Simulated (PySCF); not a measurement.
# NbF4⁺: changing the method, part 2 of 2

PySCF 2.14.0; each run moves one setting of the base script, with the edits that it forces. The steps go on from the part before.

## 5. Revtpss (RKS)

Edit 3 changes functional: none (Hartree–Fock) → revtpss; SCF type: RHF → RKS; step after the SCF: mp2 → analyze.

Input file input.py:

```python
from pyscf import gto, dft

mol = gto.M(
    atom='Nb 0 0 0; F 0.0013 1.4591 -1.0317; F 0 -1.4591 -1.0317; F 1.4584 -0.0007 1.0327; F -1.4597 0.0007 1.0308',
    basis='3-21g',
    charge=1,
    spin=0,
    verbose=4,
)
mf = dft.RKS(mol, xc='revtpss')
mf.level_shift = 0.3
mf = mf.newton()
mf.kernel()
mf.analyze()
print('orbital energies (hartree):', mf.mo_energy[..., max(0, mol.nelec[1]-3):mol.nelec[0]+3].round(4))
```

Run with:

```bash
> OMP_NUM_THREADS=1 python input.py
```

Log:

```text
[... 23 set-up lines left out, the same as in an earlier log ...]
******** <class 'pyscf.soscf.newton_ah.SecondOrderRKS'> ********
method = SecondOrderRKS
[... 12 set-up lines left out, the same as in an earlier log ...]
XC library pyscf.dft.libxc version 7.0.0
    S. Lehtola, C. Steigemann, M. J.T. Oliveira, and M. A.L. Marques.,  SoftwareX 7, 1–5 (2018)
XC functionals = revtpss
    J. P. Perdew, A. Ruzsinszky, G. I. Csonka, L. A. Constantin, and J. Sun.,  Phys. Rev. Lett. 103, 026403 (2009)
    J. P. Perdew, A. Ruzsinszky, G. I. Csonka, L. A. Constantin, and J. Sun.,  Phys. Rev. Lett. 106, 179902 (2011)
    J. P. Perdew, A. Ruzsinszky, G. I. Csonka, L. A. Constantin, and J. Sun.,  Phys. Rev. Lett. 103, 026403 (2009)
    J. P. Perdew, A. Ruzsinszky, G. I. Csonka, L. A. Constantin, and J. Sun.,  Phys. Rev. Lett. 106, 179902 (2011)
radial grids:
    Treutler-Ahlrichs [JCP 102, 346 (1995); DOI:10.1063/1.469408] (M4) radial grids
[... 1 set-up line left out, the same as in an earlier log ...]
becke partition: Becke, JCP 88, 2547 (1988); DOI:10.1063/1.454033
pruning grids: <function nwchem_prune>
grids dens level: 3
symmetrized grids: False
atomic radii adjust function: <function treutler_atomic_radii_adjust>
small_rho_cutoff = 0
******** <class 'pyscf.dft.rks.RKS'> Newton solver flags ********
[... 19 set-up lines left out, the same as in an earlier log ...]
tot grids = 79488
  HOMO = -0.547774193639154  LUMO = -0.27896348987581  gap/eV = 7.31471
Initial guess E= -4133.85916576878  |g|= 0.749029
macro= 0  E= -4133.96207713065  delta_E= -0.102911  |g|= 0.749029  2 KF 5 JK
macro= 1  E= -4133.96560930714  delta_E= -0.00353218  |g|= 4.31212e-05  3 KF 11 JK
macro= 2  E= -4133.96560930714  delta_E= 5.45697e-12  |g|= 3.40988e-06  1 KF 2 JK
Canonicalize SCF orbitals
macro X = 3  E=-4133.96560930714  |g|= 3.40988e-06  total 7 KF 22 JK
converged SCF energy = -4133.96560930714
**** SCF Summaries ****
Total Energy =                       -4133.965609307138948
Nuclear Repulsion Energy =             525.213905314807107
One-electron Energy =                -6740.946754229056751
Two-electron Energy =                 2081.767239607109786
Two-electron Coulomb Energy =         2238.714578718658686
DFT Exchange-Correlation Energy =     -156.947339111549098
HOMO-LUMO gap [eV] =                     7.314711826412220
**** MO energy ****
MO #1   energy= -671.938018695605  occ= 2
MO #2   energy= -93.3157686417136  occ= 2
MO #3   energy= -85.3708761666785  occ= 2
MO #4   energy= -85.3708760410502  occ= 2
MO #5   energy= -85.3708758742326  occ= 2
MO #6   energy= -24.645727554358   occ= 2
MO #7   energy= -24.645719280815   occ= 2
MO #8   energy= -24.645718341763   occ= 2
MO #9   energy= -24.6454181236222  occ= 2
MO #10  energy= -16.1172210833983  occ= 2
MO #11  energy= -12.9984052040021  occ= 2
MO #12  energy= -12.9984047964967  occ= 2
MO #13  energy= -12.9984045058021  occ= 2
MO #14  energy= -7.94241414806909  occ= 2
MO #15  energy= -7.94241362696539  occ= 2
MO #16  energy= -7.9422986560254   occ= 2
MO #17  energy= -7.94229842471346  occ= 2
MO #18  energy= -7.94229824978472  occ= 2
MO #19  energy= -2.52891449499435  occ= 2
MO #20  energy= -1.70690834518382  occ= 2
MO #21  energy= -1.70690328910154  occ= 2
MO #22  energy= -1.70690037313931  occ= 2
MO #23  energy= -1.38283180532564  occ= 2
MO #24  energy= -1.35441147767321  occ= 2
MO #25  energy= -1.35440484993104  occ= 2
MO #26  energy= -1.35440304513427  occ= 2
MO #27  energy= -0.716963359229452 occ= 2
MO #28  energy= -0.716959102539417 occ= 2
MO #29  energy= -0.716957453786719 occ= 2
MO #30  energy= -0.706117405728552 occ= 2
MO #31  energy= -0.706107779556189 occ= 2
MO #32  energy= -0.658354918611944 occ= 2
MO #33  energy= -0.636803601446708 occ= 2
MO #34  energy= -0.636802700607228 occ= 2
MO #35  energy= -0.636790094972159 occ= 2
MO #36  energy= -0.635307758022219 occ= 2
MO #37  energy= -0.635297683422176 occ= 2
MO #38  energy= -0.635295112078458 occ= 2
MO #39  energy= -0.407385333682166 occ= 0
MO #40  energy= -0.407376347451765 occ= 0
MO #41  energy= -0.328650753331905 occ= 0
MO #42  energy= -0.328647662130546 occ= 0
MO #43  energy= -0.328640455590415 occ= 0
MO #44  energy= -0.229571941836104 occ= 0
MO #45  energy= -0.134884901433198 occ= 0
MO #46  energy= -0.134881882132167 occ= 0
MO #47  energy= -0.134878214837039 occ= 0
MO #48  energy= -0.0597269968490301 occ= 0
MO #49  energy= -0.00374435649701183 occ= 0
MO #50  energy= -0.00373986307826792 occ= 0
MO #51  energy= -0.00373234311576939 occ= 0
MO #52  energy= 0.410944301071832  occ= 0
MO #53  energy= 0.410963637779009  occ= 0
MO #54  energy= 0.430472276779132  occ= 0
MO #55  energy= 0.430480980444119  occ= 0
MO #56  energy= 0.430486576428506  occ= 0
MO #57  energy= 1.47194370329397   occ= 0
MO #58  energy= 1.47196780278749   occ= 0
MO #59  energy= 1.47197030013504   occ= 0
MO #60  energy= 1.61518129992952   occ= 0
MO #61  energy= 1.62293423708154   occ= 0
MO #62  energy= 1.6229350775831    occ= 0
MO #63  energy= 1.62293821666134   occ= 0
MO #64  energy= 1.65384887419052   occ= 0
MO #65  energy= 1.65386838909674   occ= 0
MO #66  energy= 1.6538840962996    occ= 0
MO #67  energy= 1.77287092846239   occ= 0
MO #68  energy= 1.77291605698576   occ= 0
MO #69  energy= 3.00420607554494   occ= 0
MO #70  energy= 3.12257107036461   occ= 0
MO #71  energy= 3.12258462733261   occ= 0
MO #72  energy= 3.12258850621303   occ= 0
 ** Mulliken pop on meta-lowdin orthogonal AOs  **
 ** Mulliken pop  **
pop of  0 Nb 1s           2.00000
pop of  0 Nb 2s           1.99999
pop of  0 Nb 3s           1.99990
pop of  0 Nb 4s           1.99990
pop of  0 Nb 5s           0.19222
pop of  0 Nb 6s           0.01767
pop of  0 Nb 2px          1.99999
pop of  0 Nb 2py          1.99999
pop of  0 Nb 2pz          1.99999
pop of  0 Nb 3px          1.99997
pop of  0 Nb 3py          1.99997
pop of  0 Nb 3pz          1.99997
pop of  0 Nb 4px          1.99803
pop of  0 Nb 4py          1.99803
pop of  0 Nb 4pz          1.99803
pop of  0 Nb 5px          0.02887
pop of  0 Nb 5py          0.02887
pop of  0 Nb 5pz          0.02887
pop of  0 Nb 6px          0.00139
pop of  0 Nb 6py          0.00139
pop of  0 Nb 6pz          0.00139
pop of  0 Nb 3dxy         1.99996
pop of  0 Nb 3dyz         1.99994
pop of  0 Nb 3dz^2        1.99996
pop of  0 Nb 3dxz         1.99994
pop of  0 Nb 3dx2-y2      1.99994
pop of  0 Nb 4dxy         0.63718
pop of  0 Nb 4dyz         0.63225
pop of  0 Nb 4dz^2        0.63722
pop of  0 Nb 4dxz         0.63224
pop of  0 Nb 4dx2-y2      0.63224
pop of  0 Nb 5dxy         0.00086
pop of  0 Nb 5dyz         0.01824
pop of  0 Nb 5dz^2        0.00086
pop of  0 Nb 5dxz         0.01824
pop of  0 Nb 5dx2-y2      0.01824
pop of  1 F 1s            1.99980
pop of  1 F 2s            1.91192
pop of  1 F 3s            0.00337
pop of  1 F 2px           1.77265
pop of  1 F 2py           1.69555
pop of  1 F 2pz           1.73411
pop of  1 F 3px           0.00049
pop of  1 F 3py           0.00096
pop of  1 F 3pz           0.00073
pop of  2 F 1s            1.99980
pop of  2 F 2s            1.91192
pop of  2 F 3s            0.00337
pop of  2 F 2px           1.77265
pop of  2 F 2py           1.69555
pop of  2 F 2pz           1.73411
pop of  2 F 3px           0.00049
pop of  2 F 3py           0.00096
pop of  2 F 3pz           0.00073
pop of  3 F 1s            1.99980
pop of  3 F 2s            1.91192
pop of  3 F 3s            0.00337
pop of  3 F 2px           1.69562
pop of  3 F 2py           1.77266
pop of  3 F 2pz           1.73403
pop of  3 F 3px           0.00096
pop of  3 F 3py           0.00049
pop of  3 F 3pz           0.00073
pop of  4 F 1s            1.99980
pop of  4 F 2s            1.91191
pop of  4 F 3s            0.00337
pop of  4 F 2px           1.69548
pop of  4 F 2py           1.77265
pop of  4 F 2pz           1.73417
pop of  4 F 3px           0.00096
pop of  4 F 3py           0.00049
pop of  4 F 3pz           0.00073
 ** Mulliken atomic charges  **
charge of    0Nb =      1.47830
charge of    1F =     -0.11958
charge of    2F =     -0.11958
charge of    3F =     -0.11958
charge of    4F =     -0.11956

WARN: System has nonzero charge 1; the dipole moment is origin-dependent.
Location of origin: [0. 0. 0.]

Dipole moment(X, Y, Z, Debye): -0.00007, -0.00000, -0.00006
orbital energies (hartree): [-0.6353 -0.6353 -0.6353 -0.4074 -0.4074 -0.3287]
```

Run time: 26 s. Hardware: 1 thread of Arm Neoverse N1, shared host; peak memory 0.45 GiB.

Outcome: E(SCF) = -4133.965609 Eh, 3 macro-iterations.

## 6. Gradient

Edit 4 changes step after the SCF: mp2 → gradient.

Input file input.py:

```python
from pyscf import gto, scf

mol = gto.M(
    atom='Nb 0 0 0; F 0.0013 1.4591 -1.0317; F 0 -1.4591 -1.0317; F 1.4584 -0.0007 1.0327; F -1.4597 0.0007 1.0308',
    basis='3-21g',
    charge=1,
    spin=0,
    verbose=4,
)
mf = scf.RHF(mol)
mf.level_shift = 0.3
mf = mf.newton()
mf.kernel()
mf.nuc_grad_method().kernel()
mf.dip_moment()
print('orbital energies (hartree):', mf.mo_energy[..., max(0, mol.nelec[1]-3):mol.nelec[0]+3].round(4))
```

Run with:

```bash
> OMP_NUM_THREADS=1 python input.py
```

Log:

```text
[... 59 set-up lines left out, the same as in an earlier log ...]
macro= 0  E= -4131.15312490589  delta_E= -0.237175  |g|= 0.996705  2 KF 6 JK
macro= 1  E= -4131.15770715921  delta_E= -0.00458225  |g|= 0.0207516  3 KF 9 JK
macro= 2  E= -4131.15770732604  delta_E= -1.66827e-07  |g|= 0.000131402  2 KF 7 JK
macro= 3  E= -4131.15770732605  delta_E= -5.45697e-12  |g|= 4.19163e-06  1 KF 2 JK
Canonicalize SCF orbitals
macro X = 4  E=-4131.15770732605  |g|= 4.19163e-06  total 9 KF 29 JK
converged SCF energy = -4131.15770732605

******** <class 'pyscf.grad.rhf.Gradients'> for <class 'pyscf.soscf.newton_ah.SecondOrderRHF'> ********
unit = Eh/Bohr
--------------- SecondOrderRHF gradients ---------------
         x                y                z
0 Nb    -0.0000245223    -0.0000003141     0.0000068434
1 F     0.0000036353     0.0053904546    -0.0038102929
2 F     0.0000008091    -0.0053901239    -0.0038100546
3 F     0.0053913065    -0.0000035783     0.0038191768
4 F    -0.0053712287     0.0000035617     0.0037943274
----------------------------------------------

WARN: System has nonzero charge 1; the dipole moment is origin-dependent.
Location of origin: [0. 0. 0.]

Dipole moment(X, Y, Z, Debye): -0.00010, -0.00000, -0.00013
orbital energies (hartree): [-0.9123 -0.9123 -0.9123 -0.2841 -0.2841 -0.2067]
```

Wall time 5.4 s (1 thread of Arm Neoverse N1, shared host).

Result: E(SCF) = -4131.157707 Eh (no change), 4 macro-iterations.

## 7. Pbe (RKS)

Edit 5 changes functional: none (Hartree–Fock) → pbe; SCF type: RHF → RKS; step after the SCF: mp2 → analyze.

Input file input.py:

```python
from pyscf import gto, dft

mol = gto.M(
    atom='Nb 0 0 0; F 0.0013 1.4591 -1.0317; F 0 -1.4591 -1.0317; F 1.4584 -0.0007 1.0327; F -1.4597 0.0007 1.0308',
    basis='3-21g',
    charge=1,
    spin=0,
    verbose=4,
)
mf = dft.RKS(mol, xc='pbe')
mf.level_shift = 0.3
mf = mf.newton()
mf.kernel()
mf.analyze()
print('orbital energies (hartree):', mf.mo_energy[..., max(0, mol.nelec[1]-3):mol.nelec[0]+3].round(4))
```

Run with:

```bash
> OMP_NUM_THREADS=1 python input.py
```

Log:

```text
[... 39 set-up lines left out, the same as in an earlier log ...]
XC functionals = pbe
    J. P. Perdew, K. Burke, and M. Ernzerhof.,  Phys. Rev. Lett. 77, 3865 (1996)
    J. P. Perdew, K. Burke, and M. Ernzerhof.,  Phys. Rev. Lett. 78, 1396 (1997)
    J. P. Perdew, K. Burke, and M. Ernzerhof.,  Phys. Rev. Lett. 77, 3865 (1996)
    J. P. Perdew, K. Burke, and M. Ernzerhof.,  Phys. Rev. Lett. 78, 1396 (1997)
[... 30 set-up lines left out, the same as in an earlier log ...]
  HOMO = -0.543092488912244  LUMO = -0.282855563496366  gap/eV = 7.08141
Initial guess E= -4134.119147483  |g|= 0.750087
macro= 0  E= -4134.22145517553  delta_E= -0.102308  |g|= 0.750087  2 KF 5 JK
macro= 1  E= -4134.22462055065  delta_E= -0.00316538  |g|= 3.74667e-05  3 KF 11 JK
macro= 2  E= -4134.22462055065  delta_E= -1.81899e-12  |g|= 2.10537e-06  1 KF 2 JK
Canonicalize SCF orbitals
macro X = 3  E=-4134.22462055065  |g|= 2.10537e-06  total 7 KF 22 JK
converged SCF energy = -4134.22462055065
**** SCF Summaries ****
Total Energy =                       -4134.224620550650798
Nuclear Repulsion Energy =             525.213905314807107
One-electron Energy =                -6741.408796048243858
Two-electron Energy =                 2081.970270182785498
Two-electron Coulomb Energy =         2239.175159230981080
DFT Exchange-Correlation Energy =     -157.204889048195781
HOMO-LUMO gap [eV] =                     7.081407434149402
**** MO energy ****
MO #1   energy= -671.076719831001  occ= 2
MO #2   energy= -93.1838781209023  occ= 2
MO #3   energy= -85.3707341542682  occ= 2
MO #4   energy= -85.3707340285838  occ= 2
MO #5   energy= -85.3707339303078  occ= 2
MO #6   energy= -24.457930208308   occ= 2
MO #7   energy= -24.4579222308307  occ= 2
MO #8   energy= -24.4579212625988  occ= 2
MO #9   energy= -24.4576043420118  occ= 2
MO #10  energy= -16.0324733937476  occ= 2
MO #11  energy= -12.9640459161329  occ= 2
MO #12  energy= -12.9640455107346  occ= 2
MO #13  energy= -12.9640453640075  occ= 2
MO #14  energy= -7.93768230618071  occ= 2
MO #15  energy= -7.93768194817996  occ= 2
MO #16  energy= -7.93761641931918  occ= 2
MO #17  energy= -7.93761621403695  occ= 2
MO #18  energy= -7.9376160707395   occ= 2
MO #19  energy= -2.50401002397547  occ= 2
MO #20  energy= -1.68845502086237  occ= 2
MO #21  energy= -1.68844986198869  occ= 2
MO #22  energy= -1.68844733057367  occ= 2
MO #23  energy= -1.34901102297555  occ= 2
MO #24  energy= -1.32197544521326  occ= 2
MO #25  energy= -1.3219687524659   occ= 2
MO #26  energy= -1.32196699536485  occ= 2
MO #27  energy= -0.711699382283323 occ= 2
MO #28  energy= -0.711695636081534 occ= 2
MO #29  energy= -0.711694186415666 occ= 2
MO #30  energy= -0.699732543960168 occ= 2
MO #31  energy= -0.699726152693283 occ= 2
MO #32  energy= -0.653929525664236 occ= 2
MO #33  energy= -0.631341439728299 occ= 2
MO #34  energy= -0.631340520526173 occ= 2
MO #35  energy= -0.631332937689464 occ= 2
MO #36  energy= -0.629000336046892 occ= 2
MO #37  energy= -0.628993753634943 occ= 2
MO #38  energy= -0.628991021179514 occ= 2
MO #39  energy= -0.406877044886088 occ= 0
MO #40  energy= -0.406870431887153 occ= 0
MO #41  energy= -0.331624880608176 occ= 0
MO #42  energy= -0.33162185022019  occ= 0
MO #43  energy= -0.331614991280892 occ= 0
MO #44  energy= -0.242789673922643 occ= 0
MO #45  energy= -0.142861006926223 occ= 0
MO #46  energy= -0.14285786379685  occ= 0
MO #47  energy= -0.142856851340674 occ= 0
MO #48  energy= -0.0657702200477053 occ= 0
MO #49  energy= -0.0121525258950636 occ= 0
MO #50  energy= -0.0121483322727408 occ= 0
MO #51  energy= -0.0121451306327203 occ= 0
MO #52  energy= 0.39501960653037   occ= 0
MO #53  energy= 0.395032373635853  occ= 0
MO #54  energy= 0.412841657762899  occ= 0
MO #55  energy= 0.412850684484845  occ= 0
MO #56  energy= 0.412856534834301  occ= 0
MO #57  energy= 1.4247750047059    occ= 0
MO #58  energy= 1.42479328037827   occ= 0
MO #59  energy= 1.42479577486976   occ= 0
MO #60  energy= 1.56544723799616   occ= 0
MO #61  energy= 1.57399260121358   occ= 0
MO #62  energy= 1.57399321962625   occ= 0
MO #63  energy= 1.57399672638301   occ= 0
MO #64  energy= 1.60468968249913   occ= 0
MO #65  energy= 1.60470904913418   occ= 0
MO #66  energy= 1.60471857615786   occ= 0
MO #67  energy= 1.72263037518989   occ= 0
MO #68  energy= 1.7226663734912    occ= 0
MO #69  energy= 2.95071839373849   occ= 0
MO #70  energy= 3.06806768165837   occ= 0
MO #71  energy= 3.06807973622772   occ= 0
MO #72  energy= 3.06808449204681   occ= 0
 ** Mulliken pop on meta-lowdin orthogonal AOs  **
 ** Mulliken pop  **
pop of  0 Nb 1s           2.00000
pop of  0 Nb 2s           1.99999
pop of  0 Nb 3s           1.99989
pop of  0 Nb 4s           1.99988
pop of  0 Nb 5s           0.19729
pop of  0 Nb 6s           0.01842
pop of  0 Nb 2px          1.99999
pop of  0 Nb 2py          1.99999
pop of  0 Nb 2pz          1.99999
pop of  0 Nb 3px          1.99997
pop of  0 Nb 3py          1.99997
pop of  0 Nb 3pz          1.99997
pop of  0 Nb 4px          1.99829
pop of  0 Nb 4py          1.99829
pop of  0 Nb 4pz          1.99829
pop of  0 Nb 5px          0.03135
pop of  0 Nb 5py          0.03135
pop of  0 Nb 5pz          0.03135
pop of  0 Nb 6px          0.00143
pop of  0 Nb 6py          0.00143
pop of  0 Nb 6pz          0.00143
pop of  0 Nb 3dxy         1.99996
pop of  0 Nb 3dyz         1.99994
pop of  0 Nb 3dz^2        1.99996
pop of  0 Nb 3dxz         1.99994
pop of  0 Nb 3dx2-y2      1.99994
pop of  0 Nb 4dxy         0.64527
pop of  0 Nb 4dyz         0.63897
pop of  0 Nb 4dz^2        0.64529
pop of  0 Nb 4dxz         0.63897
pop of  0 Nb 4dx2-y2      0.63897
pop of  0 Nb 5dxy         0.00076
pop of  0 Nb 5dyz         0.01799
pop of  0 Nb 5dz^2        0.00076
pop of  0 Nb 5dxz         0.01799
pop of  0 Nb 5dx2-y2      0.01799
pop of  1 F 1s            1.99975
pop of  1 F 2s            1.90974
pop of  1 F 3s            0.00375
pop of  1 F 2px           1.76797
pop of  1 F 2py           1.69300
pop of  1 F 2pz           1.73049
pop of  1 F 3px           0.00061
pop of  1 F 3py           0.00105
pop of  1 F 3pz           0.00083
pop of  2 F 1s            1.99975
pop of  2 F 2s            1.90974
pop of  2 F 3s            0.00375
pop of  2 F 2px           1.76797
pop of  2 F 2py           1.69300
pop of  2 F 2pz           1.73049
pop of  2 F 3px           0.00061
pop of  2 F 3py           0.00105
pop of  2 F 3pz           0.00083
pop of  3 F 1s            1.99975
pop of  3 F 2s            1.90974
pop of  3 F 3s            0.00375
pop of  3 F 2px           1.69307
pop of  3 F 2py           1.76797
pop of  3 F 2pz           1.73041
pop of  3 F 3px           0.00105
pop of  3 F 3py           0.00061
pop of  3 F 3pz           0.00083
pop of  4 F 1s            1.99975
pop of  4 F 2s            1.90973
pop of  4 F 3s            0.00375
pop of  4 F 2px           1.69293
pop of  4 F 2py           1.76797
pop of  4 F 2pz           1.73055
pop of  4 F 3px           0.00105
pop of  4 F 3py           0.00061
pop of  4 F 3pz           0.00083
 ** Mulliken atomic charges  **
charge of    0Nb =      1.42875
charge of    1F =     -0.10719
charge of    2F =     -0.10719
charge of    3F =     -0.10719
charge of    4F =     -0.10717

WARN: System has nonzero charge 1; the dipole moment is origin-dependent.
Location of origin: [0. 0. 0.]

Dipole moment(X, Y, Z, Debye): -0.00007, -0.00000, -0.00005
orbital energies (hartree): [-0.629  -0.629  -0.629  -0.4069 -0.4069 -0.3316]
```

Wall time 12 s (1 thread of Arm Neoverse N1, shared host).

Outcome: E(SCF) = -4134.224621 Eh, 3 macro-iterations.

## 8. ROHF

Edit 6 changes SCF type: RHF → ROHF.

Input file input.py:

```python
from pyscf import gto, scf, mp

mol = gto.M(
    atom='Nb 0 0 0; F 0.0013 1.4591 -1.0317; F 0 -1.4591 -1.0317; F 1.4584 -0.0007 1.0327; F -1.4597 0.0007 1.0308',
    basis='3-21g',
    charge=1,
    spin=0,
    verbose=4,
)
mf = scf.ROHF(mol)
mf.level_shift = 0.3
mf = mf.newton()
mf.kernel()
mp.MP2(mf, frozen=18).kernel()
mf.dip_moment()
print('orbital energies (hartree):', mf.mo_energy[..., max(0, mol.nelec[1]-3):mol.nelec[0]+3].round(4))
```

Run with:

```bash
> OMP_NUM_THREADS=1 python input.py
```

Log:

```text
[... 23 set-up lines left out, the same as in an earlier log ...]
******** <class 'pyscf.soscf.newton_ah.SecondOrderROHF'> ********
method = SecondOrderROHF
[... 12 set-up lines left out, the same as in an earlier log ...]
num. doubly occ = 38  num. singly occ = 0
******** <class 'pyscf.scf.rohf.ROHF'> Newton solver flags ********
[... 18 set-up lines left out, the same as in an earlier log ...]
Initial guess E= -4130.91595025018  |g|= 0.996705
macro= 0  E= -4131.1531249059  delta_E= -0.237175  |g|= 0.996705  2 KF 6 JK
macro= 1  E= -4131.15770715921  delta_E= -0.00458225  |g|= 0.0207516  3 KF 9 JK
macro= 2  E= -4131.15770732605  delta_E= -1.66832e-07  |g|= 0.000131402  2 KF 7 JK
macro= 3  E= -4131.15770732605  delta_E= 0  |g|= 4.19163e-06  1 KF 2 JK
Canonicalize SCF orbitals
macro X = 4  E=-4131.15770732605  |g|= 4.19163e-06  total 9 KF 29 JK
converged SCF energy = -4131.15770732605

WARN: RMP2 method does not support ROHF method. ROHF object is converted to UHF object and UMP2 method is called.

******** <class 'pyscf.mp.ump2.UMP2'> ********
nocc = (np.int64(20), np.int64(20)), nmo = (54, 54)
frozen orbitals 18
E(UMP2) = -4131.93382460125  E_corr = -0.776117275202064
E(SCS-UMP2) = -4131.89059938886  E_corr = -0.732892062814198
E_corr(same-spin) = -0.228979231648015
E_corr(oppo-spin) = -0.54713804355405

WARN: System has nonzero charge 1; the dipole moment is origin-dependent.
Location of origin: [0. 0. 0.]

Dipole moment(X, Y, Z, Debye): -0.00010, -0.00000, -0.00013
orbital energies (hartree): [-0.9123 -0.9123 -0.9123 -0.2841 -0.2841 -0.2067]
```

Wall time 3.2 s (1 thread of Arm Neoverse N1, shared host).

This run: E(SCF) = -4131.157707 Eh (no change), 4 macro-iterations, E(MP2) − E(SCF) = -0.77612 Eh.

## 9. All runs together

This closing draws on all 2 parts.

```csv
run,E(SCF) (hartree),from base (eV),cycles,gap (eV),after the SCF
base,-4131.157707,0,4 macro,17.09,"MP2 correlation -21.119 eV, core frozen"
stability test,-4131.157707,0.0000,4 macro,17.09,stable
geometry optimisation,-4131.157707,0.0000,4 macro,17.09,-0.004 eV
revtpss (RKS),-4133.965609,not comparable,3 macro,6.20,n/a
gradient,-4131.157707,0.0000,4 macro,17.09,n/a
pbe (RKS),-4134.224621,not comparable,3 macro,6.04,n/a
ROHF,-4131.157707,0.0000,4 macro,n/a,"MP2 correlation -21.119 eV, core frozen"
```

SCF columns refer to the geometry typed in the script.

Wall time on 1 thread of Arm Neoverse N1, shared host, start-up included: base 2.4 s; stability test 6.5 s; geometry optimisation 14 s; revtpss (RKS) 26 s; gradient 5.4 s; pbe (RKS) 12 s; ROHF 3.2 s.

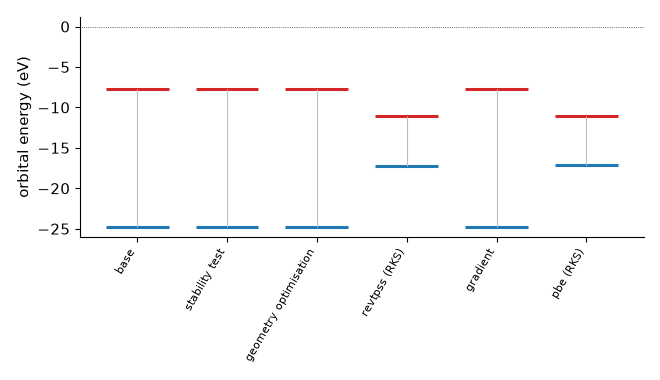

Highest filled (blue) and lowest empty (red) level of each run.

What this shows: The SCF energy stays the same, to the digits that matter, with ROHF. Total energies of different functionals can't be compared with each other; differences within one functional can. The dearest run is “revtpss (RKS)”, at 26 s against 2.4 s.
